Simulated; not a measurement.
**Run report: Ga$_{3}$N$_{4}$, single-point calculation**

- system: Ga$_{3}$N$_{4}$ (I4/mmm, 7 atoms in the cell)
- method: DFT, LDA, plane waves, PAW, spin-polarised

The structure was made by a generator, so it may or may not be a known phase. Figures and captions count atoms from 1; the log counts them from 0 in places.

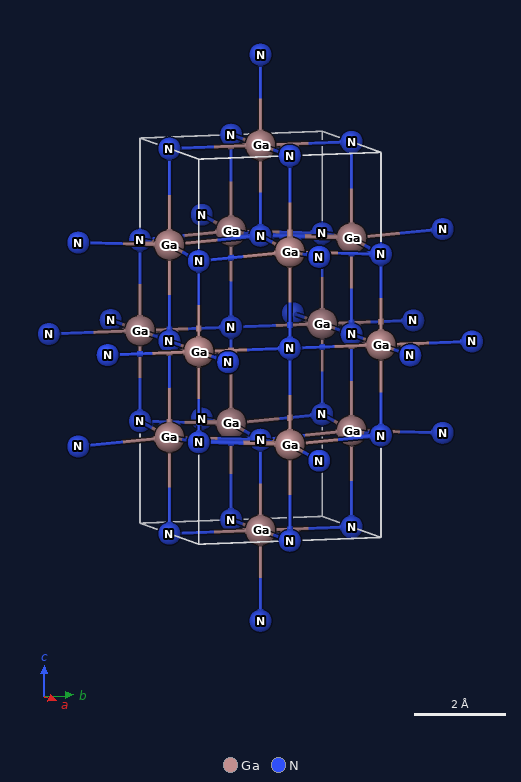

The input geometry (ball-and-stick view of the cell 2 times as large as that of the calculation, set on its symmetry axes, seen slightly off an axis; bonded neighbours outside the cell are drawn too). An atom can appear more than once, as a periodic image. Near neighbours in the periodic cell (some may lie outside the picture): Ga has 6 N at 2.01 to 2.13 Å; N has 4 Ga at 2.10 to 2.13 Å; N has 5 Ga at 2.01 to 2.11 Å.

Input file:
```yaml
crystal:
  lattice:
    - [-2.1040006329, 2.1040006329, 4.2605969991]
    - [2.1040006329, -2.1040006329, 4.2605969991]
    - [2.1040006329, 2.1040006329, -4.2605969991]
  atoms:
    - { symbol: Ga, position: [0.25, 0.75, 0.5] }
    - { symbol: Ga, position: [0.5, 0.5, 0.0] }
    - { symbol: Ga, position: [0.75, 0.25, 0.5] }
    - { symbol: "N", position: [0.0, 0.5, 0.5], spin: 0.67 }
    - { symbol: "N", position: [0.2646742957, 0.2646742957, 0.0], spin: 0.67 }
    - { symbol: "N", position: [0.5, 0.0, 0.5], spin: 0.67 }
    - { symbol: "N", position: [0.7353257043, 0.7353257043, 0.0], spin: 0.67 }
kpoints:
  mp_grid: { grid: [12, 12, 12] }
hamiltonian:
  xc: lda
scf:
  occupations: { method: gaussian, width: 0.1 }
  n_extra_bands: 2
output:
  forces: true
  eigenvalues: true
  stress: true
magnetization:
  spin_polarized: true
```

Machine: 1 thread of INTEL XEON PLATINUM @ 2.10GHz (Emerald Rapids), 24 GiB of memory available, shared host.

Command:
```bash
dft run input.yaml --threads 1 --pin off --max-ram 2560MiB --backend cpu --events-out ev --progress --plain --runs-dir out
```

The program's output:
```
Warning: the band count 32 (scf.n_extra_bands) hosts the net moment |M| = 2.6800 μB (N_el = 59) but caps the reachable moment at 2·n_bands − N_el = 5.0000 μB, below the 38 bands that the automatic rule leaves for it — a moment growing past the seed, or the majority channel's smearing tail, pins there with fewer empty majority states than that count leaves; raise or omit scf.n_extra_bands unless the cap is intended
scf.n_extra_bands = 2 over 30 filled bands (N_el = 59.0): the run solves 32 bands
Engine: dft, x86_64-unknown-linux-gnu
Pseudopotentials: kind: paw
Pseudopotential: Ga, paw, valence charge 13, recommended cutoff 420 eV (normal), Ga.paw
Pseudopotential: N, paw, valence charge 5, recommended cutoff 420 eV (normal), N.paw
Functional definition: SPW92
  exchange = slater_x
  correlation = pw_c
Crystal: 7 atoms, lattice volume = 75.444 Å³
Basis set: ecut = 420 eV, 1459 PW (Γ)
Bands: 32, of which v1, the nominal top of the filled ones, is band 30 counted from 1 (29 counted from 0)
Symmetry: 16 space group operations
Space group: I4/mmm (ITA 139), of the structure as read, at distance tolerance 4.2e-5 Å
Magnetic group: BNS 139.531 (UNI 1191), of the structure as read, at distance tolerance 4.2e-5 Å
k-points: 163 of 1728
Non-local potential: Ga, projectors of the file, l = 0: 2, l = 1: 2, l = 2: 3, l = 3: 1
Non-local potential: N, projectors of the file, l = 0: 2, l = 1: 2, l = 2: 1
PAW form: soft (Blöchl's): semilocal exchange-correlation on the pseudo side does not see the compensation charge
PAW frozen core: Ga, regenerated for the run's functional, and the local potential with it (the file was generated under x = pbe(κ = 0.804, μ = 0.2195149727645171), c = pbe(β = 0.06672455060314922))
PAW frozen core: N, regenerated for the run's functional, and the local potential with it (the file was generated under x = pbe(κ = 0.804, μ = 0.2195149727645171), c = pbe(β = 0.06672455060314922))
PAW one-centre angular grid: Ga, 590 points (default); XC on 64 Gauss nodes
PAW one-centre angular grid: N, 110 points (default); XC on 64 Gauss nodes
Initial density: superposition of atomic densities (chi_scale 0.1, normalization cell, long waves kept (reshape's long-wave potential 0.03 eV rms))
Starting moments: Σ|m| = 2.68 μB on 4 of 7 sites
Initial wavefunctions: pseudopotential atomic-orbital guess
Functional: x = slater, c = lda
SCF iter   1: F=—  HF=-12613.540319 eV  |F-HF|=—  |Δ(HF+E_count)|=         —  Δρ=6.23e-2 (↑4.46e-2 ↓6.23e-2)  dr2=6.76e0  dr2_m=2.57e-1  M=1.245 μB ∫|m|=1.467 μB  β_m=0.30  ethr=3.10e-3  ⟨swp⟩=6.0  Hψ=37904  notcnv=0
preconditioner: auto → Kerker (q_TF=auto, 2.619 Å⁻¹)  [metal: Δε(μ)=0.004 eV  Ē_g=12.330 eV  σ=0.100 eV  W_gap=0.02  n_scr=22 (ndim 8)  ℏωp=32.8 eV  f_vac=0.007  D(μ)=2.86/eV (n_scr^D=22)]
spin=Collinear: Kerker preconditioning applied to the charge; magnetization (m = ρ↑ − ρ↓) channel mixes plain (no charge-response kernel on spin).
SCF iter   2: F=—  HF=-12612.666979 eV  |F-HF|=—  |Δ(HF+E_count)|=   8.73e-1  Δρ=3.08e-2 (↑2.62e-2 ↓3.08e-2)  dr2=1.27e0  dr2_m=6.95e-2  M=1.685 μB ∫|m|=1.815 μB  β_m=0.30  ethr=3.10e-3  ⟨swp⟩=2.0  Hψ=16513  notcnv=0
spin-set hold released at iteration 2 (site moments show no strong build): the magnetisation degrees of freedom join the quasi-Newton model from the next iteration; the mixer history was kept
SCF iter   3: F=—  HF=-12612.424778 eV  |F-HF|=—  |Δ(HF+E_count)|=   2.42e-1  Δρ=1.75e-2 (↑1.75e-2 ↓1.62e-2)  dr2=3.62e-1  dr2_m=4.20e-2  M=1.767 μB ∫|m|=1.877 μB  β_m=0.17  ethr=2.15e-3  ⟨swp⟩=2.0  Hψ=11397  notcnv=0
SCF iter   4: F=—  HF=-12612.341187 eV  |F-HF|=—  |Δ(HF+E_count)|=   8.36e-2  Δρ=9.94e-3 (↑9.94e-3 ↓9.41e-3)  dr2=1.20e-1  dr2_m=2.64e-2  M=1.753 μB ∫|m|=1.862 μB  β_m=0.54  ethr=6.14e-4  ⟨swp⟩=2.0  Hψ=12155  notcnv=0
SCF iter   5: F=—  HF=-12612.328593 eV  |F-HF|=—  |Δ(HF+E_count)|=   1.26e-2  Δρ=7.41e-3 (↑7.41e-3 ↓1.73e-3)  dr2=5.18e-2  dr2_m=8.94e-3  M=1.823 μB ∫|m|=1.919 μB  β_m=0.66  ethr=2.04e-4  ⟨swp⟩=2.4  Hψ=16530  notcnv=0
SCF iter   6: F=—  HF=-12612.327506 eV  |F-HF|=—  |Δ(HF+E_count)|=   1.09e-3  Δρ=2.00e-3 (↑1.85e-3 ↓2.00e-3)  dr2=3.93e-3  dr2_m=1.75e-3  M=1.807 μB ∫|m|=1.902 μB  β_m=0.83  ethr=8.78e-5  ⟨swp⟩=1.6  Hψ=13955  notcnv=0
SCF iter   7: F=—  HF=-12612.328917 eV  |F-HF|=—  |Δ(HF+E_count)|=   1.41e-3  Δρ=9.69e-4 (↑9.69e-4 ↓6.07e-4)  dr2=9.37e-4  dr2_m=2.71e-4  M=1.834 μB ∫|m|=1.922 μB  β_m=0.79  ethr=6.66e-6  ⟨swp⟩=2.0  Hψ=20749  notcnv=0
SCF iter   8: F=—  HF=-12612.328898 eV  |F-HF|=—  |Δ(HF+E_count)|=   1.86e-5  Δρ=5.12e-4 (↑5.12e-4 ↓2.50e-4)  dr2=2.07e-4  dr2_m=7.00e-5  M=1.842 μB ∫|m|=1.929 μB  β_m=0.80  ethr=1.59e-6  ⟨swp⟩=2.0  Hψ=19894  notcnv=0
SCF iter   9: F=—  HF=-12612.328917 eV  |F-HF|=—  |Δ(HF+E_count)|=   1.88e-5  Δρ=1.58e-4 (↑1.52e-4 ↓1.58e-4)  dr2=2.85e-5  dr2_m=9.55e-6  M=1.850 μB ∫|m|=1.937 μB  β_m=0.90  ethr=3.51e-7  ⟨swp⟩=2.0  Hψ=20182  notcnv=0
SCF iter  10: F=—  HF=-12612.328924 eV  |F-HF|=—  |Δ(HF+E_count)|=   7.20e-6  Δρ=9.35e-5 (↑9.35e-5 ↓9.06e-5)  dr2=1.81e-6  dr2_m=5.37e-6  M=1.856 μB ∫|m|=1.943 μB  β_m=0.95  ethr=4.84e-8  ⟨swp⟩=2.0  Hψ=15750  notcnv=0
SCF iter  11: F=—  HF=-12612.328932 eV  |F-HF|=—  |Δ(HF+E_count)|=   7.68e-6  Δρ=6.30e-5 (↑6.30e-5 ↓4.75e-5)  dr2=8.80e-7  dr2_m=1.85e-6  M=1.862 μB ∫|m|=1.950 μB  β_m=0.97  ethr=3.07e-9  ⟨swp⟩=2.2  Hψ=20256  notcnv=0
SCF iter  12: F=—  HF=-12612.328934 eV  |F-HF|=—  |Δ(HF+E_count)|=   2.20e-6  Δρ=3.33e-5 (↑3.03e-5 ↓3.33e-5)  dr2=7.13e-7  dr2_m=4.23e-7  M=1.865 μB ∫|m|=1.954 μB  β_m=0.87  ethr=1.49e-9  ⟨swp⟩=2.8  Hψ=23490  notcnv=0
SCF iter  13: F=—  HF=-12612.328934 eV  |F-HF|=—  |Δ(HF+E_count)|=   3.00e-8  Δρ=1.54e-5 (↑1.54e-5 ↓1.10e-5)  dr2=2.33e-7  dr2_m=7.52e-8  M=1.868 μB ∫|m|=1.957 μB  β_m=0.94  ethr=1.21e-9  ⟨swp⟩=2.0  Hψ=20125  notcnv=0
SCF iter  14: F=-12612.328934 eV  HF=-12612.328934 eV  |F-HF|=6.37e-11  |Δ(HF+E_count)|=   1.22e-7  Δρ=2.81e-6 (↑2.81e-6 ↓2.15e-6)  dr2=8.51e-9  dr2_m=2.19e-9  M=1.870 μB ∫|m|=1.958 μB  ethr=1.69e-10  ⟨swp⟩=4.7  Hψ=43416  notcnv=0
SCF 1 converged in 14 iterations: F = -12612.328934 eV  dr2 = 8.51e-9
  greatest PAW one-centre occupation: 0.997 electrons in one spin orbital (limit 2), on the Ga atom at site 2 (counted from 0), in its partial waves of l = 2
```

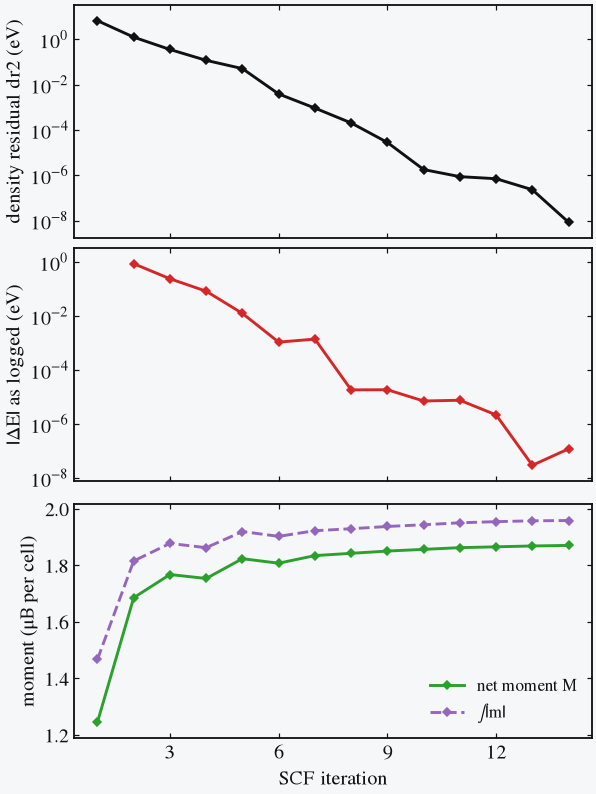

Convergence of the self-consistent field: density residual dr2, size of the energy change and magnetic moment against the SCF iteration. The residual falls at every step. The net moment goes from 1.2 to 1.9 μB per cell.

```
the search or the solves at the SCF's close seem to have found levels that the self-consistency loop had missed (the run counts 1). By its estimate they hold under 1e-12 electrons; where the run keeps them, the occupations were computed again with them
SCF converged after 14 iterations
Magnetization: 1.8695 μB (30.4348 up, 28.5652 down)
Absolute magnetization: 1.9563 μB (∫|ρ↑−ρ↓|, with the PAW one-centre terms)
Spin contamination: 0.0270 ħ² per cell (⟨S²⟩ above its minimum at these occupations)
Per-site moments (μB) at R_I (Å): [(-0.0016029378111288327, 0.8694316325401166), (0.009203928268655388, 0.8271680913801309), (-0.0016029378111284461, 0.8694316325401166), (0.595873149366988, 0.86790026107125), (0.18529100403396437, 0.8271680913801309), (0.5958731493669877, 0.86790026107125), (0.18529100403396423, 0.8271680913801309)]
Free energy (F): -12612.328934 eV
Harris-Foulkes:  -12612.328934 eV  (|F-HF|=6.37e-11)
Internal energy: -12612.305417 eV  (E = F + TS)
E sigma→0 (E₀):  -12612.317176 eV
Entropy (-TS):   -0.023517 eV (-3.360 meV/atom)
Fermi energy:    8.973644 eV
--- Per-component energies (eV) ---
  E_band       = -48.547589
  E_kinetic    = 855.086139
  E_local      = -6140.705314  (includes V_loc(G=0)·N_el)
  E_nonlocal   = 1486.606451
  E_hartree    = 2786.878323
  E_xc         = -435.910350
  E_vxc        = -469.735087  (∫ρ·V_xc dr)
  E_paw        = -6228.128646  (= ΣΔE_a)
  E_vpaw       = -1353.552776  (= ΣTr[D̂ρ^β])
  E_aug_tail   = -0.000158  (compensation charges beyond the density's cutoff)
  E_ewald      = -4941.637477
  E_core_change = 5.505616  (= ΣΔE_core)
  E_smearing   = -0.023517  (= −TS)
  E_closure    = -0.000000  (closes the sum)
  Σ components = -12612.328934   (vs F -12612.328934, Δ=0.00e0)
--- Forces (eV/Å), atoms counted from 1 ---
  atom   1  Ga     0.00000000     0.00000000     0.00000000
  atom   2  Ga     0.00000000     0.00000000     0.00000000
  atom   3  Ga    -0.00000000     0.00000000     0.00000000
  atom   4  N      0.00000000     0.00000000     0.00000000
  atom   5  N     -0.00000000     0.00000000     0.41761935
  atom   6  N      0.00000000     0.00000000     0.00000000
  atom   7  N      0.00000000     0.00000000    -0.41761935
  max |Σ_I F_I| component: 1.11e-16 eV/Å
--- Stress (GPa, compression-positive) ---
      -12.812434      -0.000000       0.000000
       -0.000000     -12.812434       0.000000
        0.000000      -0.000000     -13.074327
  P = ⅓ Tr σ = -12.8997 GPa (-128.997 kbar)
--- Band table (eV; the first three rows and the last of 326) ---
  k-point 0 ↑: bands = ["-7.4122", "-6.1378", "-6.1320", "-5.5325", "-4.9190", "-4.7951", "-4.7842", "-4.7842", "-4.7331", "-4.7331", "-4.6899", "-4.6704", "-4.5341", "-4.5194", "-4.4955", "-4.4955", "-2.3854", "-1.9677", "-1.8222", "3.2891", "3.9860", "3.9860", "4.7586", "4.7586", "4.7597", "5.7548", "7.1512", "7.1512", "8.8066", "8.9157", "8.9157", "11.1357"]
  k-point 1 ↑: bands = ["-7.3311", "-6.1034", "-6.1015", "-5.5098", "-4.9100", "-4.8032", "-4.7916", "-4.7784", "-4.7381", "-4.7309", "-4.6861", "-4.6857", "-4.5567", "-4.5206", "-4.5026", "-4.4923", "-2.5096", "-2.1372", "-1.8491", "3.3102", "3.3115", "4.1433", "4.3431", "4.9786", "5.5393", "6.3889", "6.7712", "7.2484", "8.5544", "8.7306", "8.9443", "11.5908"]
  k-point 2 ↑: bands = ["-7.0952", "-6.0228", "-5.9930", "-5.4405", "-4.8892", "-4.8265", "-4.8054", "-4.7648", "-4.7529", "-4.7289", "-4.7244", "-4.6753", "-4.6052", "-4.5236", "-4.5202", "-4.4922", "-2.8344", "-2.5675", "-1.9490", "2.5135", "3.2931", "3.5036", "5.1894", "5.5761", "5.9103", "6.6100", "7.2936", "7.5278", "7.8477", "8.4970", "9.0166", "12.4541"]
  k-point 162 ↓: bands = ["-6.4062", "-6.3275", "-5.6502", "-5.2460", "-4.9062", "-4.8423", "-4.8423", "-4.6754", "-4.6754", "-4.6626", "-4.5545", "-4.5311", "-4.5125", "-4.4553", "-4.4439", "-4.4439", "-4.3119", "-1.4463", "-1.1299", "3.1296", "3.1296", "6.0949", "6.5324", "6.7956", "7.0360", "7.0360", "7.2530", "7.5703", "7.5703", "9.7785", "9.7785", "9.9765"]
```

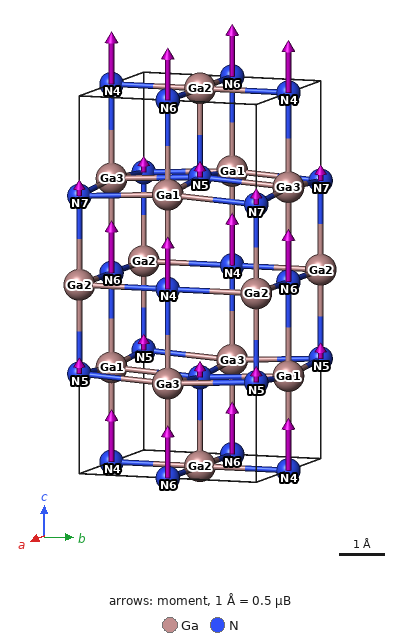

Magnetic moments of the sites as pink arrows (ball-and-stick view of the cell 2 times as large as that of the calculation, set on its symmetry axes, seen slightly off an axis; atoms are numbered from 1 in the order of the input); small moments hardly show. The run is collinear, so the axis drawn is arbitrary. Site moments: N4, N6 (0.60 μB); N5, N7 (0.19 μB). They are counted near the atoms and needn't add up to the moment of the cell.

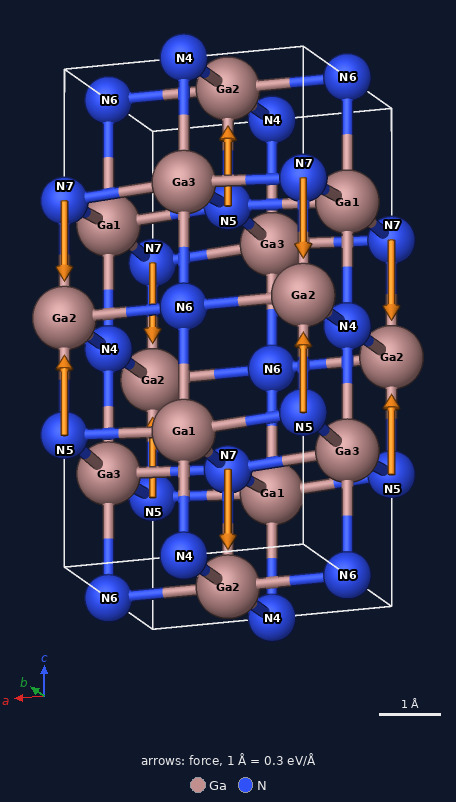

Forces on the atoms as orange arrows (ball-and-stick view of the cell 2 times as large as that of the calculation, set on its symmetry axes, seen at an oblique angle; atoms are numbered from 1 in the order of the input). The largest act on N5, N7 (0.42 eV/Å). The geometry is not a stationary point of this energy.

Summary:

| quantity | value |
| --- | --- |
| outcome | converged |
| space group (tolerance 0.01 Å) | I4/mmm (139) |
| electrons treated | 59 |
| free energy | −12612.3289 eV |
| Fermi energy | 8.974 eV |
| gap on the k-point mesh | none (metallic) |
| net moment of the cell | 1.87 μB |
| integrated absolute moment | 1.96 μB |
| pressure | −12.90 GPa |
| largest force (length of the vector) | 0.418 eV/Å |
| wall time | 49 s |
| peak memory | 0.78 GiB |

Settings chosen away from the usual ones: scf.n_extra_bands set to 2; hamiltonian.xc set to lda (from pbe); basis.ecutwfc removed. The cell is under a tension of 12.9 GPa at this level, so it is not at its equilibrium volume.
